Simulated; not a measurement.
## CaF2 (Fluorite, Fm-3m): free strain along [010] against strain, fitted and tested on a withheld row

System: CaF2 (Fluorite, Fm-3m), 2 F and 1 Ca in the cell. From the study “CaF2 (Fluorite, Fm-3m) under uniaxial strain along [001]”.

Method: DFT LDA, scalar-relativistic, plane waves, PAW; PAW set soft_1. Settings shared by all rows: cutoff 420 eV, 8×8×8 k-mesh. The PAW files were made for PBE; the program adapts parts of them to the functional of the run, but their partial waves stay those of PBE, an approximation that was not tested in this session. Only the zone centre was solved, so an instability at another wavevector cannot show here.

Stress is positive in compression; energies are extrapolated to zero smearing, and E0 is that at rest; the edges not held and the atoms are relaxed in each cell.

The table, with one value held back:

| strain (%) | free strain along [010] (%) |
| --- | --- |
| -4 | 1.006 |
| -3 | 0.745 |
| -2 | ? |
| -1 | 0.239 |
| 0 | 0.000 |
| 1 | -0.241 |
| 2 | -0.472 |
| 3 | -0.696 |
| 4 | -0.912 |

**Question.** What free strain along [010] should the row at strain = -2 % hold? Fit a suitable law to the other rows.

**Law.** A free edge answers a strain in proportion at first, so a cubic holds the ratio and its change. In symbols, y = c0 + c1 x + c2 x² + c3 x³, both in %, with free strain along [010] in %.

**Fit.** Least squares on 8 rows gives c0 = -0.0029597, c1 = -0.24063, c2 = 0.0030984 and c3 = 5.4236e-5.

| strain (%) | computed | fit | computed − fit |
| --- | --- | --- | --- |
| -4 | 1.006 | 1.0057 | 0.0003 |
| -3 | 0.745 | 0.7454 | -0.0004 |
| -1 | 0.239 | 0.2407 | -0.0017 |
| 0 | 0.000 | -0.0030 | 0.0030 |
| 1 | -0.241 | -0.2404 | -0.0006 |
| 2 | -0.472 | -0.4714 | -0.0006 |
| 3 | -0.696 | -0.6955 | -0.0005 |
| 4 | -0.912 | -0.9124 | 0.0004 |

At zero strain the ratio is −c1 = 0.241, the Poisson ratio for this pair of directions.

**Prediction.** At strain = -2 % the law predicts 0.4903 %. The computed value is 0.490 %, within one unit of its last digit of the prediction. The row lies between fitted rows, so this is an interpolation. The miss is of the size of the rounding of the printed values.

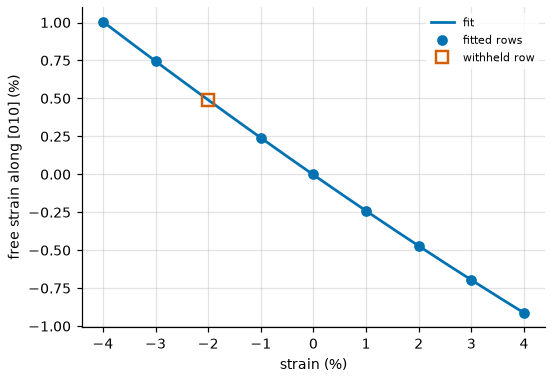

The rows, the fitted law and the withheld row.

Wall times in the study that this comes from, which may hold more runs than are used here (LDA, CaF2, 3 atoms, k-mesh 8×8×8, cutoff 420 eV), all on 4 threads of Intel Xeon at 2.50GHz (Skylake/Cascade Lake), shared host:

| run | runs | wall time |
| --- | --- | --- |
| cell relaxation | 10 | 3.1 to 11 s each |
| DFPT phonons | 9 | 21 to 73 s each |

[Hosts, paths, dates, database ids (printed as entryN), source tags and the programs' standing remarks are cut or masked in the printed files.]
